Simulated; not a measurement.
# Formation energy of Rh_Zn in ZnO

Rh on a Zn site (Rh_Zn) in ZnO (P6₃mc), in a supercell of 72 atoms, by r²SCAN. Formation energies are given with chemical potentials of the pure elements. For Zn that is the Zn-rich limit. Other conditions shift all charge states alike, by an amount that depends on the compounds of Rh too. The solid line is the lowest formation energy, dotted lines continue each charge state, and the slope is the charge.

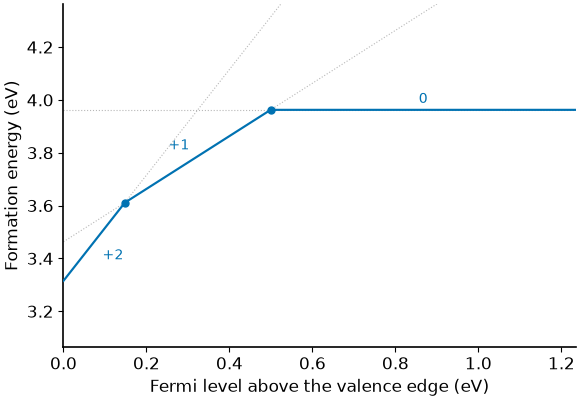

## Exercises

1. Where is the level ε(+1/0)?

## Answers

1. 0.50 eV above the valence edge, which is 0.74 eV below the conduction edge.

Levels within about 0.2 eV of a band edge can't be told from shallow ones in a cell of 72 atoms. Charge states from +2 to −1 were run. In charge state −1 carriers would sit in a band of the host, so it is left out. The corrections for finite cell size reach 1.14 eV. The gap is 1.23 eV in r²SCAN, as a rule still less than the measured one. The chemical potential of Rh is that of the pure element; where a compound with the host's elements holds it more firmly, the true limit is lower, which raises all these energies alike and leaves the levels alone.

Unless a measurement is named, the values are calculated.

Wall times in the study that this comes from, which may hold more runs than are used here, on shared hosts:

| run | level | formula | atoms | charge | k-mesh | cutoff | hardware | runs | wall time |
| --- | --- | --- | --- | --- | --- | --- | --- | --- | --- |
| cell relaxation | r2SCAN | ZnO | 4 | 0 | 10×10×6 | 500 eV | 1 × NVIDIA GB200 (shared by up to 2 runs) with 32 threads of Arm Neoverse V2 | 1 | 3.6 s |
| SCF | r2SCAN | ZnO | 4 | 0 | 10×10×6 | 500 eV | 1 × NVIDIA GB200 (shared by up to 2 runs) with 32 threads of Arm Neoverse V2 | 1 | 0.87 s |
| SCF | r2SCAN | ZnO | 72 | 0 | 1×1×1 | 500 eV | 1 × NVIDIA GB200 (shared by up to 2 runs) with 32 threads of Arm Neoverse V2 | 1 | 1.2 s |
| relaxation of atoms | r2SCAN | ZnO | 72 | 0 | 1×1×1 | 500 eV | 1 × NVIDIA GB200 (shared by up to 2 runs) with 32 threads of Arm Neoverse V2 | 2 | 2 to 4.3 s each |
| relaxation of atoms | r2SCAN | Zn35RhO36 | 72 | -1 to +1 | 1×1×1 | 500 eV | 1 × NVIDIA GB200 (shared by up to 2 runs) with 32 threads of Arm Neoverse V2 | 2 | 15 to 28 s each |
| relaxation of atoms | r2SCAN, spin-polarised | Zn35RhO36 | 72 | -1 to +2 | 1×1×1 | 500 eV | 1 × NVIDIA GB200 (shared by up to 2 runs) with 32 threads of Arm Neoverse V2 | 8 | 8.5 to 36 s each |
| relaxation of atoms and bands | r2SCAN | ZnO | 4 | 0 | 3×3×2 | 500 eV | 1 × NVIDIA GB200 (shared by up to 2 runs) with 32 threads of Arm Neoverse V2 | 1 | 2.5 s |
| SCF, from a saved state | r2SCAN | Zn35RhO36 | 72 | -1 to +1 | 2×2×2 | 500 eV | 1 × NVIDIA GB200 (shared by up to 2 runs) with 32 threads of Arm Neoverse V2 | 2 | 3.8 to 4.1 s each |
| SCF, from a saved state | r2SCAN, spin-polarised | Zn35RhO36 | 72 | 0 | 2×2×2 | 500 eV | 1 × NVIDIA GB200 (shared by up to 2 runs) with 32 threads of Arm Neoverse V2 | 8 | 24 to 67 s each |
| SCF and fields at the nuclei, from a saved state | r2SCAN, spin-polarised | Zn35RhO36 | 72 | -1 to +2 | 2×2×2 | 500 eV | 1 × NVIDIA GB200 (shared by up to 2 runs) with 32 threads of Arm Neoverse V2 | 8 | 8.2 to 13 s each |
| SCF and bands | r2SCAN | ZnO | 4 | 0 | 6×6×4 | 500 eV | 1 × NVIDIA GB200 (shared by up to 2 runs) with 32 threads of Arm Neoverse V2 | 1 | 2 s |
| place-levels (post-processing) | r2SCAN | Zn35RhO36 | 72 | 0 | – | – | 32 threads of Arm Neoverse V2 | 1 | 1.1 s |

Each time is that of one step. Some steps read the files of earlier runs, which need not all be listed here.
